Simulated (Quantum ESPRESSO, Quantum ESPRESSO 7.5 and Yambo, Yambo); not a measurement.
# Si3N4 (Fd-3m): Bethe-Salpeter spectra with Yambo

Aim: the absorption spectrum of Si3N4 (Fd-3m) with electron-hole interaction, and what each part of the kernel does.

Calculated with Quantum ESPRESSO 7.5 and Yambo 5.3.0; PBE and many-body steps on it, plane waves.

## Step 1: The starting structure

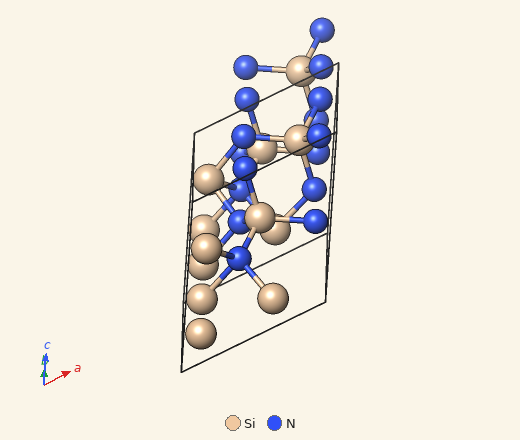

The starting structure, seen slightly off an axis (silicon light orange, nitrogen blue). 1×2×1 cells are drawn. Bonds to atoms that aren't drawn are left out.

The cell and positions are those that the Materials Project relaxed with its own functionals (PBE, PBE+U or r2SCAN), kept fixed. This is not the form that Si3N4 usually takes at ambient conditions.

## Step 2: Empty states on the mesh, 4×4×4 mesh, 206 bands

This step: Quantum ESPRESSO 7.5; DFT, PBE, plane waves, norm-conserving pseudopotentials.

The sums over transitions need many empty states on a uniform mesh; this step solves for them.

Input file pw.in:

```
&control
  calculation = 'nscf'
  prefix = 'x'
  outdir = 'o'
  pseudo_dir = 'pseudo'
/
&system
  ibrav = 0
  nat = 14
  ntyp = 2
  ecutwfc = 72.0
  nbnd = 206
  force_symmorphic = .true.
/
&electrons
  conv_thr = 1e-9
  electron_maxstep = 80
  diago_full_acc = .true.
  diago_thr_init = 5e-6
/
ATOMIC_SPECIES
  Si 28.085 Si.upf
  N 14.007 N.upf
CELL_PARAMETERS angstrom
  -0.0000000000 3.8937180000 3.8937180000
  3.8937180000 0.0000000000 3.8937180000
  3.8937180000 3.8937180000 -0.0000000000
ATOMIC_POSITIONS crystal
  Si 0.1250000000 0.1250000000 0.6250000000
  Si 0.1250000000 0.6250000000 0.1250000000
  Si 0.6250000000 0.1250000000 0.1250000000
  Si 0.1250000000 0.1250000000 0.1250000000
  Si 0.7500000000 0.7500000000 0.7500000000
  Si 0.5000000000 0.5000000000 0.5000000000
  N 0.3675630000 0.3675630000 0.3675630000
  N 0.3526890000 0.8824370000 0.8824370000
  N 0.8824370000 0.8824370000 0.3526890000
  N 0.8824370000 0.3526890000 0.8824370000
  N 0.3675630000 0.3675630000 0.8973110000
  N 0.3675630000 0.8973110000 0.3675630000
  N 0.8824370000 0.8824370000 0.8824370000
  N 0.8973110000 0.3675630000 0.3675630000
K_POINTS automatic
  4 4 4 0 0 0
```

Started as:

```
> OMP_NUM_THREADS=1 mpirun -n 4 pw.x -nk 4 -in pw.in > pw.out
```

What it wrote:

```text
Program PWSCF v.7.5 starts

     This program is part of the open-source Quantum ESPRESSO suite
     for quantum simulation of materials; please cite
         "P. Giannozzi et al., J. Phys.:Condens. Matter 21 395502 (2009);
         "P. Giannozzi et al., J. Phys.:Condens. Matter 29 465901 (2017);
         "P. Giannozzi et al., J. Chem. Phys. 152 154105 (2020);
     in publications or presentations arising from this work. More details at

     Atomic positions and unit cell read from directory:
     o/x.save/

     Message from routine setup:
[...]
30.7604  30.7751  31.1273  31.1273  33.1296  33.1296  34.1308  34.1308
     [... 14 further rows ...]
    70.2988  70.6746  71.3061  71.3061  72.2534  72.2534  72.5592  72.5592
    72.8010  74.1440  74.1788  74.3534  74.3534  74.5568

          k = 0.3536 0.0000 0.0000 (  8220 PWs)   bands (ev):

     [... further k-points ...]

     highest occupied, lowest unoccupied level (ev):    10.9551   14.3533

     XML data file, pseudopotentials, collected wavefunctions

=------------------------------------------------------------------------------=
   JOB DONE.
=------------------------------------------------------------------------------=
```

It took 42 s on 4 MPI ranks of Arm Neoverse V1, shared host; peak memory 0.88 GiB; 2.8 min of CPU time.

This step gave:

```
gap                                                           : 3.398 eV
k of the valence top                                          : 0, 0.25, -0.25
k of the conduction bottom                                    : 0, 0, 0
least direct gap                                              : 3.406 eV
k points computed                                             : 8
lowest point of the top converged band, above the valence top : 62.2658 eV
```

On this mesh the gap is 3.398 eV.

The density comes from a self-consistent run that is not shown.

## Step 3: Conversion and set-up

This step: Yambo 5.3.0; conversion and set-up on PBE, plane waves, norm-conserving pseudopotentials.

The states are converted to the many-body program's format and the q mesh is built.

Started as:

```
> (cd o/x.save; p2y > p2y.log; mv SAVE ../..); yambo > setup.log
```

What it wrote:

```text
 Yambo, version 5.3.0

 [02] CORE Variables Setup
 =========================

  [02.01] Unit cells
  ==================

  Cell kind             :  FCC
  Atoms in the cell     :  Si  N
  number of Si atoms    :   6
  number of N  atoms    :   8

  List of atomic masses
  Mass of Si    :  28.08500
  Mass of N     :  14.00700

  List of atomic coordinates    : [cc]
  Si1       :  5.518545  5.518545  1.839515  order 1
  Si2       :  5.518545  1.839515  5.518545  order 2
  Si3       :  1.839515  5.518545  5.518545  order 3
  Si4       :  1.839515  1.839515  1.839515  order 4
[...]
==========================================

 IBZ Q-points                                      :   8
 BZ  Q-points                                      :   64

 K/Q-points units:
 rlu = crystal or reduced units; cc = cartesian coordinates; iku = interal k-units

 Q [1]          [rlu]:  0.000000  0.000000  0.000000
 Q [2]          [rlu]:  0.22808E-16 -0.49479E-17  0.25000
 Q [3]          [rlu]: -0.45615E-16  0.98957E-17 -0.50000
[...]
Q [7]          [rlu]: -0.20954E-17 -0.50000     -0.50000
 Q [8]          [rlu]:  0.250000 -0.500000 -0.250000

  [03.01] X indexes
  =================

   [03.01.01] Sigma indexes
   ========================

 [06] Game Over & Game summary
```

## Step 4: Screening and self-energy, 4×4×4 mesh, 206 bands, screening to 122.5 eV

G0W0 replaces the xc potential by the self-energy, built once from these orbitals. Only a window of levels is corrected, while the sums run over the empty bands that the input names.

This step: G0W0 on PBE, plane waves, norm-conserving pseudopotentials.

Input file gw1.in:

```
HF_and_locXC
gw0
dyson
ppa
em1d
rim_cut
RandQpts= 1000000
RandGvec= 1 RL
EXXRLvcs= 72 Ry
VXCRLvcs= 288 Ry
Chimod= "HARTREE"
% BndsRnXp
 1 | 206 |
%
NGsBlkXp= 9 Ry
% LongDrXp
 1 | 1 | 1 |
%
% GbndRnge
 1 | 206 |
%
DysSolver= "n"
ExtendOut
PPAPntXp= 27.21138 eV
% QPkrange
 6 | 6 | 31 | 34 |
 1 | 1 | 31 | 34 |
%
```

Started as:

```
> OMP_NUM_THREADS=2 mpirun -n 2 yambo -F gw1.in -J gw1 -C gw1 > gw1.log
```

What it wrote:

```text
 Yambo, version 5.3.0

 [02] CORE Variables Setup
 =========================

  [... cell, symmetries and grids as in the set-up ...]

  [02.05] Energies & Occupations
  ==============================

  [X] === General ===
  [X] Electronic Temperature                        :  0.000000  0.000000 [eV K]
  [X] Bosonic    Temperature                        :  0.000000  0.000000 [eV K]
  [X] Finite Temperature mode                       : no
  [X] El. density                                   :  0.54207E+24 [cm-3]
[...]
QP @ state[ 1 ] b range                          :   31   34
   QP @ state[ 2 ] K range                          :   6   6
   QP @ state[ 2 ] b range                          :   31   34
   GF energies kind                                 : Perdew, Burke & Ernzerhof(X)+Perdew, Burke & Ernzerhof(C)
   GF WF`s kind                                     : Perdew, Burke & Ernzerhof(X)+Perdew, Burke & Ernzerhof(C)
   Xs energies kind                                 : Perdew, Burke & Ernzerhof(X)+Perdew, Burke & Ernzerhof(C)
   Xs WF`s kind                                     : Perdew, Burke & Ernzerhof(X)+Perdew, Burke & Ernzerhof(C)

 [11] Game Over & Game summary
```

This step gave:

- G0W0 gap on the points computed: 4.356 eV
- starting gap on the mesh: 3.398 eV
- k of the valence top: 0, 0.25, -0.25
- k of the conduction bottom: 0, 0, 0
- least direct G0W0 gap on the computed points: 4.404 eV

The gap on the mesh goes from 3.40 eV to 4.36 eV, a correction of +0.96 eV.

The gap opens by 0.958 eV; the next steps shift the empty bands rigidly by 0.997 eV, the correction at the start's least direct gap.

## Step 5: Excitons

Optical absorption needs the electron-hole interaction, solved here in a basis of vertical transitions on the mesh.

This step: Bethe-Salpeter equation on PBE with a scissors shift, plane waves, norm-conserving pseudopotentials.

Input file bse3.in:

```
optics
bss
bse
em1s
dipoles
rim_cut
RandQpts= 1000000
RandGvec= 1 RL
Chimod= "HARTREE"
BSKmod= "SEX"
BSEmod= "resonant"
BSSmod= "d"
BSENGexx= 30 Ry
BSENGBlk= 6 Ry
% BSEQptR
 1 | 1 |
%
% BSEBands
 25 | 40 |
%
% BEnRange
 0 | 9 | eV
%
% BDmRange
 0.1 | 0.1 | eV
%
BEnSteps= 181
% BLongDir
 1 | 0 | 0 |
%
% BndsRnXs
 1 | 112 |
%
NGsBlkXs= 6 Ry
% LongDrXs
 1 | 1 | 1 |
%
% KfnQP_E
 0.997 | 1.0 | 1.0 |
%
WRbsWF
```

Started as:

```
> OMP_NUM_THREADS=2 mpirun -n 2 yambo -F bse3.in -J bse3 -C bse3 > bse3.log
```

What it wrote:

```text
 Yambo, version 5.3.0

 [02] CORE Variables Setup
 =========================

  [... cell, symmetries and grids as in the set-up ...]

  [02.05] Energies & Occupations
  ==============================

  [X] === General ===
  [X] Electronic Temperature                        :  0.000000  0.000000 [eV K]
  [X] Bosonic    Temperature                        :  0.000000  0.000000 [eV K]
  [X] Finite Temperature mode                       : no
  [X] El. density                                   :  0.54207E+24 [cm-3]
  [X] Fermi Level                                   :  10.95512 [eV]

  [X] === Gaps and Widths ===
  [X] Conduction Band Min                           :  3.398215 [eV]
  [X] Valence Band Max                              :  0.000000 [eV]
  [X] Filled Bands                                  :   32
  [X] Empty Bands                                   :   33  206
  [X] Direct Gap                                    :  3.406483 [eV]
  [X] Direct Gap localized at k                     :  1
  [X] Indirect Gap                                  :  3.398215 [eV]
  [X] Indirect Gap between kpts                     :   6   1
  [X] Last valence band width                       :  0.702966 [eV]
  [X] 1st conduction band width                     :  3.290624 [eV]

 [03] Transferred momenta grid and indexing
 ==========================================

 [BZ sampling] Q-grid is User defined and/or read from the database

 IBZ Q-points                                      :   8
 BZ  Q-points                                      :   64

 K/Q-points units:
 rlu = crystal or reduced units; cc = cartesian coordinates; iku = interal k-units

 Q [1]          [rlu]:  0.000000  0.000000  0.000000
 Q [2]          [rlu]:  0.22808E-16 -0.49479E-17  0.25000
 Q [3]          [rlu]: -0.45615E-16  0.98957E-17 -0.50000
 Q [4]          [rlu]:  0.10477E-17  0.25000      0.25000
 Q [5]          [rlu]:  0.23174E-16  0.25000      0.50000
 Q [6]          [rlu]:  0.10266E-15  0.25000     -0.25000
 Q [7]          [rlu]: -0.20954E-17 -0.50000     -0.50000
 Q [8]          [rlu]:  0.250000 -0.500000 -0.250000

  [03.01] X + BSE indexes
  =======================

   [03.01.01] Sigma indexes
   ========================

 [04] Coloumb potential Random Integration (RIM)
 ===============================================

  [04.01] RIM initialization
  ==========================

  * Diagonal components only detected *

  8 x (sBL volume)        :  0.038916 [a.u.]
  sBZ random points       :  1000000
  Points outside the sBZ  :   7996195
  RL volume               :  0.311329 [a.u.]
  Integrated volume       :  0.311477 [a.u.]

  [04.02] RIM integrals
  =====================

  Gamma point sphere radius             :  0.061470 [a.u.]
  Points outside the sphere             :   799659
  [Int_sBZ(q=0) 1/q^2]*(Vol_sBZ)^(-1/3) =:  7.764404
                                 should be <:  7.795600

  Summary of Coulomb integrals for non-metallic bands |Q|[au] RIM/Bare

  Q [1] 0.100000E-4 0.995998 * Q [2] 0.184879 1.064860
  Q [4] 0.213480 1.063764 * Q [6] 0.301906 1.026684
  Q [5] 0.354016 1.019317 * Q [3] 0.369758 1.017217
  Q [7] 0.426959 1.013693 * Q [8] 0.477355 1.010740

 [WARNING] [Xs] User bands 1-112 break level degeneracy

 [05] External/Internal QP corrections
 =====================================

 [QP_apply] Action to be applied: USER defined scissor

  [05.01]  QP corrections report
  ==============================

  [K+QP] === General ===
  [K+QP] Electronic Temperature                     :  0.000000  0.000000 [eV K]
  [K+QP] Bosonic    Temperature                     :  0.000000  0.000000 [eV K]
  [K+QP] Finite Temperature mode                    : no
  [K+QP] El. density                                :  0.54207E+24 [cm-3]
  [K+QP] Fermi Level                                :  0.000000 [eV]

  [K+QP] === Gaps and Widths ===
  [K+QP] Conduction Band Min                        :  4.395215 [eV]
  [K+QP] Valence Band Max                           :  0.000000 [eV]
  [K+QP] Filled Bands                               :   32
  [K+QP] Empty Bands                                :   33  206
  [K+QP] Direct Gap                                 :  4.403483 [eV]
  [K+QP] Direct Gap localized at k                  :  1
  [K+QP] Indirect Gap                               :  4.395215 [eV]
  [K+QP] Indirect Gap between kpts                  :   6   1
  [K+QP] Last valence band width                    :  0.702966 [eV]
  [K+QP] 1st conduction band width                  :  3.290624 [eV]

  [coarse-grid] Minimum Bare Gap        [ev]:  3.398215
  [coarse-grid] Minimum Gap Correction  [ev]:  0.997000

  Eqp @ K [1]
  -18.71257 -15.44028 -14.51793 -14.51793 -14.51793 -13.55648 -13.55648 -13.55648
  -10.42078  -9.39526  -8.82248  -8.82248  -8.82248  -7.13887  -7.13887  -4.13563
  -4.135634 -4.135634 -2.285573 -2.285573 -2.285573 -1.848839 -1.848839 -1.848839
  -0.749472 -0.749472 -0.131118 -0.131118 -0.131118 -0.008268 -0.008268 -0.008268
   4.395215  4.395215  4.395215  5.935030  7.012787  7.843245  8.581388  8.581388
    8.84751   8.84751   8.84751  10.63203  10.63203  10.63203  12.33419  12.33419
[...]
Eqp @ K [2]
[...]
Eqp @ K [3]
[...]
Eqp @ K [4]
[...]
Eqp @ K [5]
[...]
[... 2 further k-points ...]
  Eqp @ K [8]
[...]
10.77375  10.77375  10.87987  10.87987  11.79134  11.79134  12.18079  12.18079
   12.87314  12.87314  12.95699  12.95699  13.58320  13.58320  13.71617  13.71617
   14.49953  14.49953  14.76261  14.76261  15.76894  15.76894  16.13196  16.13196

 [06] Dipoles
 ============

  [06.01] Setup: observables and procedures
  =========================================

  [WARNING] [x,Vnl] slows the Dipoles computation. To neglect it rename the ns.kb_pp file

  [WARNING] [r,Vnl^pseudo] included in position and velocity dipoles.

  [WARNING] In case H contains other non local terms, these are neglected

 [07] Static Dielectric Matrix
 =============================

 [WR./bse3//ndb.em1s]------------------------------------------------------------
  Brillouin Zone Q/K grids (IBZ/BZ)                :    8   64    8   64
  RL vectors                                       :   9577 [WF]
  Coulomb cutoff potential                         : none
  Electronic Temperature                           :  0.000000 [K]
  Bosonic    Temperature                           :  0.000000 [K]
  Static diel. fun.  energies                      : Perdew, Burke & Ernzerhof(X)+Perdew, Burke & Ernzerhof(C)
  wavefunctions                                    : Perdew, Burke & Ernzerhof(X)+Perdew, Burke & Ernzerhof(C)
  Global Gauge                                     : length
  X matrix size                                    :  229
  X band range                                     :    1  112
  X e/h energy range                               : -1.000000 -1.000000 [eV]
  X Time ordering                                  : T
  X Hxc Kernel                                     : HARTREE
  X Drude frequency                                :  0.000000  0.000000
  X poles                                          :  100.0000 [o/o]
  RL vectors in the sum                            :   9577
  [r,Vnl] included                                 : yes
  Field direction                                  :  0.577350E-5  0.577350E-5  0.577350E-5
  BZ energy Double Grid                            : no
  BZ energy DbGd points                            : 0
  BZ Q point size factor                           : -1.000000
  X Optical Averaged directions                    : none

 [08] Bethe Salpeter Equation driver
 ===================================

  [08.01] Bethe Salpeter Equation @q1
  ===================================

   [08.01.01] Transition pre-analysis @q1
   ======================================

   [08.01.02] Transition Groups build-up @q1
   =========================================

   [BSK] Transition groups (total):  16
   [BSK] Size (resonant):   4096
   [BSK]         (total):   4096
   [BSK] N. of matrices :  1

   [08.01.03] Loading Dipoles @q1
   ==============================

   [08.01.04] Independent Particles properties @q1
   ===============================================

   ==========================================================

   [BSE] Exchange components :  2277
   [BSE] Correlation components :   229   701

    [08.01.05.01] Screened interaction header I/O
    =============================================

    [08.01.05.02] Main kernel loop
    ==============================

    [08.01.05.03] Wave-Function Phases
    ==================================

    [BSE] WF phases found       :  52.88086 [o/o]

   [08.01.06] BSE solver(s) @q1
   ============================

   [08.01.07] Diago Solver @q1
   ===========================

 [11] Game Over & Game summary
```

This step gave:

```
transitions in the window                                      : 4096
direct gap of the transition levels                            : 4.403 eV
lowest state                                                   : 4.030 eV
first strong exciton (over a fiftieth of the strongest listed) : 4.031 eV
binding of the lowest state below the direct gap               : 0.3734 eV
Coulomb term of one mesh cell                                  : 0.4051 eV
```

The binding is 0.92 times the screened Coulomb term of one mesh cell (0.41 eV), so it is not shown settled.

The lowest state lies at 4.030 eV, 0.373 eV under the direct gap.

Lines within 3 meV are set at the lowest of them, and the highest group, which the list may cut short, is left out; lines within 3 meV are set at the lowest of them, and the highest group, which the list may cut short, is left out. Exciton lines, with heights relative to the strongest:

```
position (eV)  lines merged  strength, relative
        4.030             6                 100
        4.040             2                 0.0
        4.048             1                 0.0
        4.151             1                 0.0
        4.154             5                 0.0
        4.160             3                 0.0
```

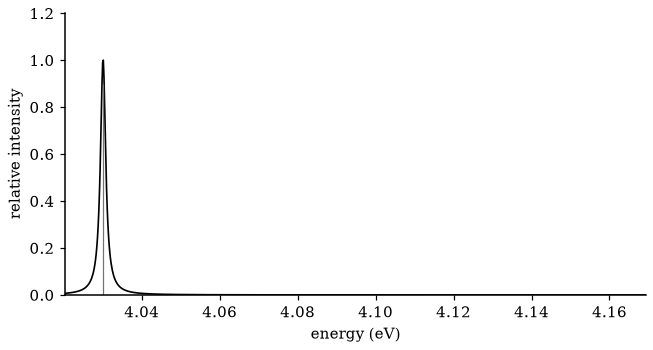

The exciton spectrum, broadened with Lorentzians of width 0.0016 eV; bars mark the lines.

The ε₂ has structure finer than the step of the table below, so its rows give means over 0.5 eV, whole bins alone (the curve runs from 0 to 9 eV). Peaks (eV: height): BSE 7.65: 8.16, 8.30: 8.84; no electron-hole interaction 8.05: 6.39, 8.80: 6.59.

Field along x; broadening 0.1 eV; transition window only. Limits: finite bands, cutoff and mesh; exciton not shown settled in the k mesh. ε₂ against photon energy; means over each step:

```
photon energy (eV)      BSE  no electron-hole interaction
               0.5  0.00970                       0.00787
               1.0   0.0112                       0.00894
               1.5   0.0131                        0.0103
               2.0   0.0155                        0.0119
               2.5   0.0188                        0.0140
               3.0   0.0233                        0.0168
               3.5   0.0303                        0.0207
               4.0   0.0446                        0.0267
               4.5   0.0707                        0.0379
               5.0    0.259                        0.0648
               5.5    0.702                         0.261
               6.0    0.811                         0.426
               6.5     1.16                         0.566
               7.0     2.77                         0.797
               7.5     5.30                          1.92
               8.0     4.16                          3.99
               8.5     5.87                          3.39
```

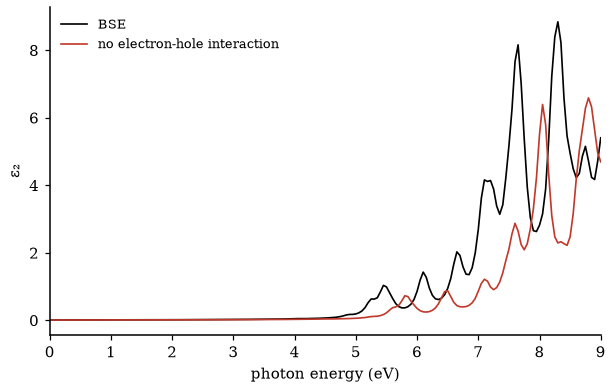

ε₂ against photon energy.

(Continued in part 2 of 3.)

[Paths, hosts, dates, memory and timing lines, banners, echoed tables and standing remarks are left out of the program output.]

[Logs are printed without paths, hosts, clocks, repeated set-up lines and the standing remarks that a program may print on its own settings, such as how far it seeks lower states.]

[Runs of the session that timed out or met a known fault of the program may be left out.]

[Hosts, paths, dates, database ids (printed as entryN), source tags and the programs' standing remarks are cut or masked in the printed files.]
